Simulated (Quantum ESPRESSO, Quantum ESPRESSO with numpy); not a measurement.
# PbSe: band edges, effective masses and transport, part 6 of 6

Wanted: the gap, valleys, effective masses and constant-relaxation-time transport of PbSe.

Quantum ESPRESSO 7.5; DFT PBEsol, scalar-relativistic, plane waves, GBRV ultrasoft pseudopotentials.

So far. Step 4 (Ground state): The run ends at a pressure of 0.01 GPa. Step 6 (Bands along a path): The path shows a direct gap of 0.17 eV (valence top at L, conduction bottom at L). The relaxed cell has a = 6.097 Å (conventional setting).

### 9. Effective masses

Central differences along 13 directions give the curvature at each extremum. Two step lengths are used, which the caption names.

The input, bands.in:

```
&control
  verbosity = 'high'
   calculation = 'bands'
   prefix = 'x'
   outdir = './tmp'
   pseudo_dir = './pseudo'
/
&system
  nbnd = 18
   ibrav = 0
   nat = 2
   ntyp = 2
   ecutwfc = 40.0
   ecutrho = 240.0
   occupations = 'smearing'
   smearing = 'gaussian'
   degauss = 0.002
/
&electrons
  diago_full_acc = .true.
  diago_thr_init = 1.0d-9
   conv_thr = 1.0d-12
   mixing_beta = 0.7
   electron_maxstep = 100
/
ATOMIC_SPECIES
 Se     78.9710  Se.upf
 Pb    207.2000  Pb.upf
CELL_PARAMETERS angstrom
     0.000000000    3.048601231    3.048601231
     3.048601231    0.000000000    3.048601231
     3.048601231    3.048601231    0.000000000
ATOMIC_POSITIONS crystal
 Se     0.000000000   0.000000000   0.000000000
 Pb     0.500000000   0.500000000   0.500000000
K_POINTS crystal
 159
   0.000000000  0.000000000 -0.500000000 1
   0.000000000  0.019407998 -0.480592002 1
   0.019407998  0.000000000 -0.480592002 1
   0.019407998  0.019407998 -0.500000000 1
   0.013723527  0.013723527 -0.472552946 1
  -0.013723527  0.013723527 -0.500000000 1
   0.013723527  0.027447054 -0.486276473 1
  -0.013723527  0.000000000 -0.486276473 1
      [... 151 more points cut here ...]
```

On the command line:

```
$ OMP_NUM_THREADS=1 mpirun -n 4 pw.x -nk 4 -in bands.in > bands.out
```

The program printed:

```text
[banner, memory and clock lines left out]
Program PWSCF v.7.5

     Atomic positions and unit cell read from directory:
     ./tmp/x.save/

     Message from routine setup:
     using ibrav=0 with symmetry is DISCOURAGED, use correct ibrav instead

     G-vector sticks info

     bravais-lattice index     =            0
     lattice parameter (alat)  =       8.1473  a.u.
     unit-cell volume          =     382.4093 (a.u.)^3
     number of atoms/cell      =            2
     number of atomic types    =            2
     number of electrons       =        20.00
     number of Kohn-Sham states=           18
     kinetic-energy cutoff     =      40.0000  Ry
     charge density cutoff     =     240.0000  Ry
     Exchange-correlation= SLA  PW   PSX  PSC
                           (   1   4  10   8   0   0   0)

     celldm(1)=   8.147315  celldm(2)=   0.000000  celldm(3)=   0.000000
     celldm(4)=   0.000000  celldm(5)=   0.000000  celldm(6)=   0.000000

     crystal axes: (cart. coord. in units of alat)
               a(1) = (   0.000000   0.707107   0.707107 )
               a(2) = (   0.707107   0.000000   0.707107 )
               a(3) = (   0.707107   0.707107   0.000000 )

     reciprocal axes: (cart. coord. in units 2 pi/alat)
               b(1) = ( -0.707107  0.707107  0.707107 )
               b(2) = (  0.707107 -0.707107  0.707107 )
               b(3) = (  0.707107  0.707107 -0.707107 )

     PseudoPot. # 1 for Se read from file:
     ./pseudo/Se.upf
     Pseudo is Ultrasoft + core correction, Zval =  6.0
     Using radial grid of  877 points,  6 beta functions with:
                l(1) =   0
                l(2) =   0
                l(3) =   1
                l(4) =   1
                l(5) =   2
                l(6) =   2
     Q(r) pseudized with  8 coefficients,  rinner =    1.300   1.300   1.300
                                                       1.300   1.300

     PseudoPot. # 2 for Pb read from file:
     ./pseudo/Pb.upf
     Pseudo is Ultrasoft + core correction, Zval = 14.0
     Using radial grid of  899 points,  6 beta functions with:
                l(1) =   0
                l(2) =   0
                l(3) =   1
                l(4) =   1
                l(5) =   2
                l(6) =   2
     Q(r) pseudized with  6 coefficients,  rinner =    1.000   1.000   1.000
                                                       1.000   1.000

     atomic species   valence    mass     pseudopotential
     Se                6.00    78.97100     Se( 1.00)
     Pb               14.00   207.20000     Pb( 1.00)

     48 Sym. Ops., with inversion, found

   Cartesian axes

     site n.     atom                  positions (alat units)
         1        Se     tau(   1) = (   0.0000000   0.0000000   0.0000000  )
         2        Pb     tau(   2) = (   0.7071068   0.7071068   0.7071068  )

   Crystallographic axes

     site n.     atom                  positions (cryst. coord.)
         1        Se     tau(   1) = (  0.0000000  0.0000000  0.0000000  )
         2        Pb     tau(   2) = (  0.5000000  0.5000000  0.5000000  )

     number of k points=   159  Gaussian smearing, width (Ry)=  0.0020
                       cart. coord. in units 2pi/alat
        k(    1) = (  -0.3535534  -0.3535534   0.3535534), wk =   0.0125786
        k(    2) = (  -0.3261063  -0.3535534   0.3535534), wk =   0.0125786
        k(    3) = (  -0.3535534  -0.3261063   0.3535534), wk =   0.0125786
        k(    4) = (  -0.3535534  -0.3535534   0.3810004), wk =   0.0125786
        k(    5) = (  -0.3341454  -0.3341454   0.3535534), wk =   0.0125786
        k(    6) = (  -0.3341454  -0.3729614   0.3535534), wk =   0.0125786
        [...]

                       cryst. coord.
        k(    1) = (  -0.0000000  -0.0000000  -0.5000000), wk =   0.0125786
        k(    2) = (  -0.0000000   0.0194080  -0.4805920), wk =   0.0125786
        k(    3) = (   0.0194080  -0.0000000  -0.4805920), wk =   0.0125786
        k(    4) = (   0.0194080   0.0194080  -0.5000000), wk =   0.0125786
        k(    5) = (   0.0137235   0.0137235  -0.4725529), wk =   0.0125786
        k(    6) = (  -0.0137235   0.0137235  -0.5000000), wk =   0.0125786
        [...]

     Dense  grid:    23973 G-vectors     FFT dimensions: (  45,  45,  45)

     Smooth grid:    13107 G-vectors     FFT dimensions: (  36,  36,  36)

     Dynamical RAM for                 wfc:       0.45 MB

     Dynamical RAM for     wfc (w. buffer):       0.45 MB

     Dynamical RAM for           str. fact:       0.73 MB

     Dynamical RAM for           local pot:       0.00 MB

     Dynamical RAM for          nlocal pot:       0.90 MB

     Dynamical RAM for                qrad:       2.49 MB

     Dynamical RAM for          rho,v,vnew:       3.18 MB

     Dynamical RAM for           G-vectors:       1.47 MB

     Dynamical RAM for          h,s,v(r/c):       0.06 MB

     Dynamical RAM for          <psi|beta>:       0.01 MB

     Dynamical RAM for                 psi:       0.90 MB

     Dynamical RAM for                hpsi:       0.90 MB

     Dynamical RAM for                spsi:       0.90 MB

     Dynamical RAM for      wfcinit/wfcrot:       0.91 MB

     Dynamical RAM for           addusdens:      17.37 MB

     Check: negative core charge=   -0.000003

     The potential is recalculated from file :
     ./tmp/x.save/charge-density

     negative rho (up, down):  1.489E-02 0.000E+00
     Starting wfcs are   13 randomized atomic wfcs +    5 random wfcs

     Band Structure Calculation
     Davidson diagonalization with overlap

     Computing kpt #:     1  of    40 on this pool

     Computing kpt #:     2  of    40 on this pool

     Computing kpt #:     3  of    40 on this pool

     Computing kpt #:     4  of    40 on this pool

     Computing kpt #:     5  of    40 on this pool

     Computing kpt #:     6  of    40 on this pool

     Computing kpt #:     7  of    40 on this pool

     Computing kpt #:     8  of    40 on this pool

     Computing kpt #:     9  of    40 on this pool

     Computing kpt #:    10  of    40 on this pool

     Computing kpt #:    11  of    40 on this pool

     Computing kpt #:    12  of    40 on this pool

     Computing kpt #:    13  of    40 on this pool

     Computing kpt #:    14  of    40 on this pool

     Computing kpt #:    15  of    40 on this pool

     Computing kpt #:    16  of    40 on this pool

[...]
Computing kpt #:    33  of    40 on this pool

     Computing kpt #:    34  of    40 on this pool

     Computing kpt #:    35  of    40 on this pool

     Computing kpt #:    36  of    40 on this pool

     Computing kpt #:    37  of    40 on this pool

     Computing kpt #:    38  of    40 on this pool

     Computing kpt #:    39  of    40 on this pool

     Computing kpt #:    40  of    40 on this pool

     ethr =  1.00E-09,  avg # of iterations = 59.3

     End of band structure calculation

          k =-0.3536-0.3536 0.3536 (  1622 PWs)   bands (ev):

    -8.5920  -8.5920  -8.5648  -8.5319  -8.5319  -4.3897  -0.6858   6.7150
     6.7150   8.2228   8.3889   9.8426   9.8426  16.2860  16.6451  18.3533
    18.3688  18.3688

          k =-0.3261-0.3536 0.3536 (  1641 PWs)   bands (ev):

    -8.5922  -8.5919  -8.5647  -8.5321  -8.5320  -4.3905  -0.6783   6.6679
     6.7125   8.1662   8.4404   9.8497   9.9109  16.2846  16.6058  18.2948
    18.3392  18.4011

          k =-0.3536-0.3261 0.3536 (  1641 PWs)   bands (ev):

    -8.5922  -8.5919  -8.5647  -8.5321  -8.5320  -4.3905  -0.6783   6.6679
     6.7125   8.1662   8.4404   9.8497   9.9109  16.2846  16.6058  18.2948
    18.3392  18.4011

          k =-0.3536-0.3536 0.3810 (  1641 PWs)   bands (ev):

    -8.5922  -8.5919  -8.5647  -8.5321  -8.5320  -4.3905  -0.6783   6.6679
     6.7125   8.1662   8.4404   9.8497   9.9109  16.2846  16.6058  18.2948
    18.3392  18.4011

     [... levels at further points cut ...]
          k =-0.0281-0.3180 0.2546 (  1632 PWs)   bands (ev):

    -8.5952  -8.5789  -8.5634  -8.5482  -8.5421  -4.7190   0.2164   5.1199
     6.6837   7.6649   9.3986  10.4072  12.3687  15.0385  16.1412  16.2806
    17.8503  18.4597

     XML data file, pseudopotentials, collected wavefunctions
```

It took 36 s on 4 MPI ranks of Arm Neoverse V1, shared host; peak memory 0.08 GiB.

Numbers from this step:

```yaml
gap: 0.166 eV
least_direct_gap_at_the_extrema: 0.166 eV
```

Principal masses from central differences at 0.008 and 0.03 1/Å; none where several bands meet, where no mass tensor could be fitted or where the gap at the point is too small for a parabola; 0.04 and 0.08 1/Å away from Γ, extrapolated to zero step, since the plane-wave count jumps with k; further search points (duplicates, points on the flank of a listed extremum, points without a mass tensor) are left out. Band extrema:

```tsv
band	point	k1	k2	k3	valleys in the zone	degeneracy	E - E_VBM (eV)	direct gap there (eV)	m1 (m_e)	m2 (m_e)	m3 (m_e)	DOS mass of one valley (m_e)	conductivity mass (m_e)	non-parabolicity (1/eV)
conduction	L	0	0	0.5	4	1	0.166	0.166	0.0826	0.116	0.116	0.104	0.102	1.6
valence	L	0	0	0.5	4	1	0	0.166	0.0914	0.0941	0.0941	0.0932	0.0932	1.8
```

Cartesian directions of the cell. Directional masses, by row:

```tsv
band	point	branch from the edge	offset from the edge (eV)	m along 100 (m_e)	m along 010 (m_e)	m along 001 (m_e)	m along 110 (m_e)	m along 101 (m_e)	m along 011 (m_e)	m along 111 (m_e)
conduction	L	1	0	0.108	0.108	0.108	0.0913	0.114	0.114	0.108
valence	L	1	0	0.0979	0.0979	0.0979	0.0921	0.0927	0.0927	0.0919
```

The band alignment (eV, zero at the valence-band maximum):

```tsv
	energy (eV)
conduction L	0.17
valence L	0.00
valence general	-0.40
```

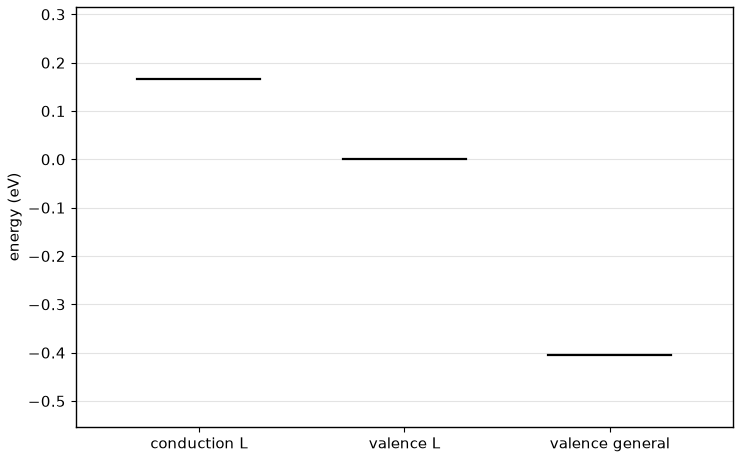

Band alignment.

The refined gap is 0.166 eV, within a few meV of the value on the ground-state mesh. Spin–orbit coupling is left out, and with these heavy atoms it can move the edges and change the masses.

### 10. Boltzmann transport at constant relaxation time

Boltzmann transport with one relaxation time: doping only moves the chemical potential, and τ drops out of the Seebeck and Hall coefficients.

This step: DFT PBEsol, scalar-relativistic, plane waves, GBRV ultrasoft pseudopotentials (Quantum ESPRESSO with numpy post-processing).

Numbers from this step:

```
hole density-of-states mass at 300 K     : 0.27 m_e, all valleys
electron density-of-states mass at 300 K : 0.29 m_e, all valleys; rough where light
gap used                                 : 0.166 eV
```

Rigid bands, constant relaxation time; rows that the mesh does not resolve are left out; x, y and z agree. Transport, by row, the first 40 of 44 rows:

```tsv
T (K)	doping (cm^-3, + holes)	mu - E_VBM (eV)	S x (uV/K)	sigma/tau x (1/(Ω m s))	kappa_e/tau x (W/(m K s))	S² sigma/tau x (W/(m K² s))	R_H, B along z (cm³/C)	Lorenz number (1e-8 V²/K²)	conductivity mass (m_e)	minority/majority carriers	mean S with tau ~ 1/DOS (uV/K)
300	-1.00e21	0.7379	-25.9	9.81e19	7.19e14	6.59e10	-0.00378	2.44	0.287	1.40e-15	-4.1
300	-3.00e20	0.5069	-40	3.58e19	2.62e14	5.71e10	-0.0166	2.44	0.237	3.60e-11	-10.1
300	-1.00e20	0.368	-57.7	1.46e19	1.05e14	4.86e10	-0.0557	2.4	0.193	2.30e-8	-16.3
300	-3.00e19	0.2681	-95.1	5.41e18	3.63e13	4.89e10	-0.202	2.24	0.156	3.70e-6	-34.7
300	-3.00e18	0.1654	-241.5	6.48e17	4.16e12	3.78e10	-2.07	2.14	0.131	0.0019	-174.4
300	-1.00e18	0.1334	-310.7	2.28e17	2.67e12	2.20e10	-5.76	3.9	0.126	0.02	-247.8
300	1.00e18	0.0296	305.6	2.46e17	2.66e12	2.30e10	5.78	3.61	0.117	0.02	247.2
300	3.00e18	-0.0028	234	6.99e17	4.40e12	3.83e10	2.05	2.1	0.121	0.0019	175.7
300	3.00e19	-0.1081	91	5.69e18	3.85e13	4.71e10	0.2	2.25	0.148	3.20e-6	32.3
300	1.00e20	-0.2063	59.5	1.46e19	1.11e14	5.18e10	0.0541	2.53	0.193	2.20e-8	3.8
300	3.00e20	-0.3206	61.4	3.45e19	2.93e14	1.30e11	0.0147	2.83	0.245	8.70e-11	-10.1
300	1.00e21	-0.4431	59.9	1.04e20	7.14e14	3.74e11	0.00372	2.28	0.27	2.30e-13	16.3
600	-1.00e21	0.7279	-52.2	9.72e19	1.43e15	2.65e11	-0.00372	2.45	0.29	9.80e-9	-9.2
600	-3.00e20	0.4931	-78.8	3.52e19	5.10e14	2.18e11	-0.0165	2.41	0.24	3.10e-6	-21.5
600	-1.00e20	0.3477	-114.3	1.40e19	1.98e14	1.82e11	-0.0557	2.36	0.202	1.50e-4	-41.3
600	-3.00e19	0.2371	-172.5	4.90e18	7.37e13	1.46e11	-0.196	2.51	0.173	0.0043	-87.3
600	-1.00e19	0.1646	-211.9	1.92e18	5.58e13	8.64e10	-0.495	4.84	-	0.049	-128
600	-3.00e18	0.113	-135.4	1.04e18	7.69e13	1.91e10	-0.515	12.3	-	0.32	-86.1
600	-1.00e18	0.0924	-47.3	9.23e17	8.46e13	2.07e9	-0.189	15.3	-	0.67	-30.4
600	-1.00e17	0.0827	2.3	9.10e17	8.58e13	4870000	0.0245	15.7	-	0.96	1.2
600	1.00e17	0.0805	13.6	9.10e17	8.58e13	1.67e8	0.0733	15.7	-	0.96	8.3
600	1.00e18	0.0707	62.7	9.30e17	8.46e13	3.65e9	0.282	15.2	-	0.67	39.6
600	3.00e18	0.0502	147.9	1.06e18	7.72e13	2.32e10	0.577	12.1	-	0.32	93.4
600	1.00e19	-0.0013	218.4	1.98e18	5.99e13	9.42e10	0.504	5.05	-	0.05	129.8
600	3.00e19	-0.0728	181.7	4.98e18	8.91e13	1.64e11	0.196	2.98	0.171	0.0044	83.1
600	1.00e20	-0.1755	138.1	1.37e19	2.50e14	2.62e11	0.0539	3.04	0.206	1.80e-4	25.5
600	3.00e20	-0.2887	125.9	3.41e19	6.05e14	5.41e11	0.0148	2.95	0.248	6.80e-6	-4.2
600	1.00e21	-0.4259	98.7	9.92e19	1.33e15	9.66e11	0.00352	2.23	0.284	1.40e-7	10.1
900	-1.00e21	0.7108	-79	9.56e19	2.12e15	5.97e11	-0.0036	2.47	0.295	3.50e-6	-15.4
900	-3.00e20	0.47	-115.9	3.42e19	7.52e14	4.60e11	-0.0161	2.44	0.247	2.60e-4	-36.4
900	-1.00e20	0.3145	-161	1.33e19	3.26e14	3.44e11	-0.0535	2.73	0.213	0.0057	-67.5
900	-3.00e19	0.1934	-181.6	5.12e18	2.74e14	1.69e11	-0.139	5.95	-	0.082	-93.6
900	-1.00e19	0.1285	-101.4	3.29e18	3.56e14	3.38e10	-0.126	12	-	0.38	-62.1
900	-3.00e18	0.1004	-26	3.00e18	3.86e14	2.03e9	-0.0557	14.3	-	0.74	-27.6
900	-1.00e18	0.0921	-0.7	2.97e18	3.90e14	1320000	-0.0288	14.6	-	0.9	-15.9
900	-1.00e17	0.0883	10.9	2.96e18	3.92e14	3.55e8	-0.0163	14.7	-	0.99	-10.5
900	1.00e17	0.0875	13.5	2.96e18	3.92e14	5.42e8	-0.0136	14.7	-	0.99	-9.3
900	1.00e18	0.0838	25.2	2.96e18	3.92e14	1.88e9	-0.00102	14.7	-	0.91	-3.9
900	3.00e18	0.0755	50.7	2.98e18	3.92e14	7.67e9	0.0263	14.6	-	0.74	8.1
900	1.00e19	0.0479	128.1	3.24e18	3.76e14	5.33e10	0.101	12.9	-	0.38	46.1
```

Mean of the diagonal. Seebeck coefficient against p-type doping:

```tsv
p-type doping (cm^-3)	300 K (μV/K)	600 K (μV/K)	900 K (μV/K)
1.0e17	-	13.6	13.5
1.0e18	306	62.7	25.2
3.0e18	234	148	50.7
1.0e19	-	218	128
3.0e19	91	182	218
1.0e20	59.5	138	213
3.0e20	61.4	126	179
1.0e21	59.9	98.7	133
```

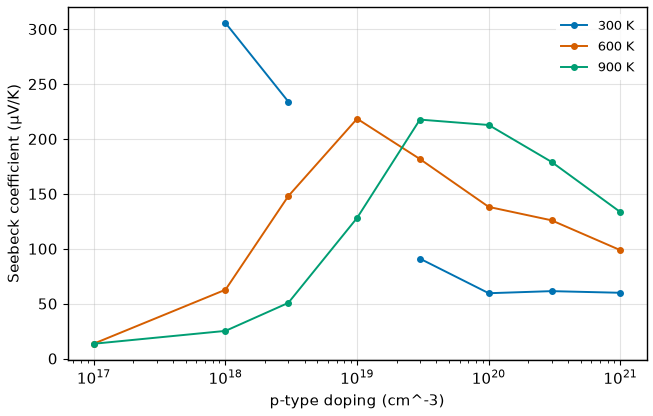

Seebeck coefficient against p-type doping.

The density of states has structure finer than the step of the table below, so its rows give means over 0.2 eV, whole bins alone (the curve runs from -1.5 to 1.66 eV). Peaks (eV: height): -0.84: 3.30.

Density of states against energy, zero at the valence-band maximum; means over each step:

```tsv
energy (eV)	density of states (states/eV/cell)
-1.4	1.09
-1.2	1.02
-1.0	1.46
-0.8	1.89
-0.6	0.795
-0.4	0.378
-0.2	0.0590
0.0	0.00635
0.2	0.0117
0.4	0.0678
0.6	0.156
0.8	0.291
1.0	0.540
1.2	0.793
1.4	0.991
```

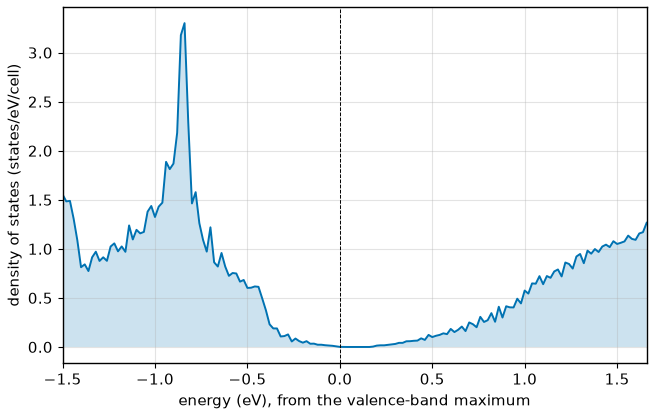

Density of states against energy.

The hot, lightly doped rows show conduction by both carriers. Its onset is set by the gap, which a semilocal level does not get right.

Settings: bands on 18×18×18 points, 1247 star functions (5 a point), sums on 108×108×108; no shift of the gap.

The thermal density-of-states mass of electrons, 0.29 mₑ, agrees with 0.26 mₑ from the curvature and the valley count.

### 11. Outcome

| Item | Value |
| --- | --- |
| gap | 0.166 eV, direct |
| valence-band maximum | L |
| conduction-band minimum | L |
| electron masses (mₑ) | 0.0826, 0.116, 0.116 |
| electron valleys | 4 |
| hole masses (mₑ) | 0.0914, 0.0941, 0.0941 |
| hole valleys | 4 |

In words: PbSe has a direct gap of 0.17 eV at this level, from L to L, with conductivity masses of 0.10 mₑ (from the curvature) for electrons and 0.093 mₑ for holes. It turns non-parabolic quickly (1.6 per eV), so the mass rises with filling. At 1e20 cm⁻³ and 300 K the power factor over τ is about equal for electrons and holes. At low doping and high temperature, carriers excited across this gap cut the Seebeck coefficient and raise the Lorenz number. Semilocal functionals usually give gaps that are too small, and light masses that are too light along with them. Spin–orbit coupling is left out, which can shift and split bands of the heavier elements.

Calculation against experiment:

| quantity | measured | PBEsol GBRV ultrasoft, Quantum ESPRESSO |
| --- | --- | --- |
| band gap (least gap) (eV) | 0.24 | 0.17 (-0.07 eV) |

Measured values from pmc:9296461 (2022).

Verdict: The band gap is off by -0.07 eV. An optical gap can lie under the band gap by the exciton's binding. Spin-orbit coupling, left out here, can change the gap with such heavy elements. Zero-point and thermal motion shift the measured gap.

[Launcher and loader lines and one remark on files are left out of these logs.]

[Logs are printed without paths, hosts, clocks, repeated set-up lines and the standing remarks that a program may print on its own settings, such as how far it seeks lower states.]

[Hosts, paths, dates, database ids (printed as entryN), source tags and the programs' standing remarks are cut or masked in the printed files.]
